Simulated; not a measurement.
# Electron–phonon coupling of CaSn on finer and finer meshes

CaSn, orthorhombic, space group Cmcm (No. 63); a = 4.727 Å, b = 11.442 Å and c = 4.340 Å. Computed with PBEsol. λ is the coupling constant of electrons and phonons, and the mesh of the coupling is the one on which the scattering of electrons was summed.

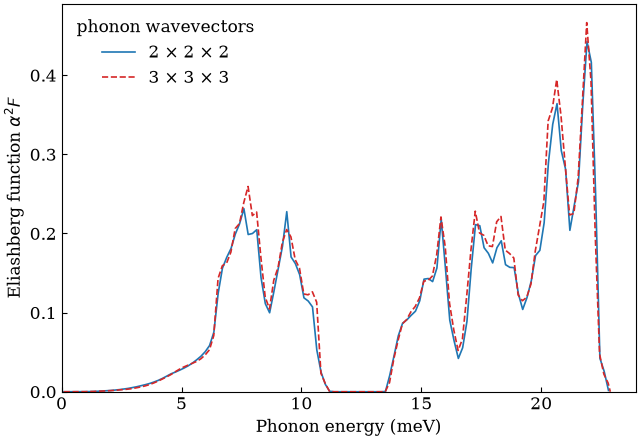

| phonon wavevectors | k-points | mesh of the coupling | λ | mean resistivity at 300 K (μΩ cm) |
| --- | --- | --- | --- | --- |
| 2 × 2 × 2 | 6 × 6 × 6 | 12 × 12 × 12 | 0.373 | 45.1 |
| 3 × 3 × 3 | 12 × 12 × 12 | 16 × 16 × 16 | 0.393 | 44.8 |

From the coarser to the finer set of meshes λ goes from 0.373 to 0.393, a change of 5.4 %. The meshes of electrons and phonons grow together, so the change belongs to both. Halving the mesh of the coupling within the last run changes λ by 11 %, so it is settled no better than that. How far the last value still is from that of endlessly fine meshes can't be read off these runs.

What the underlying runs cost (DFPT phonons and electron-phonon coupling, PBEsol, CaSn, 4 atoms, cutoff 420 eV), all on 1 × NVIDIA GB200 (shared by up to 2 runs) with 16 threads of Arm Neoverse V2, shared host:

| k-mesh | q-mesh | dense mesh | wall time |
| --- | --- | --- | --- |
| 6×6×6 | 2×2×2 | 12×12×12 | 43 s |
| 12×12×12 | 3×3×3 | 16×16×16 | 2.3 min |
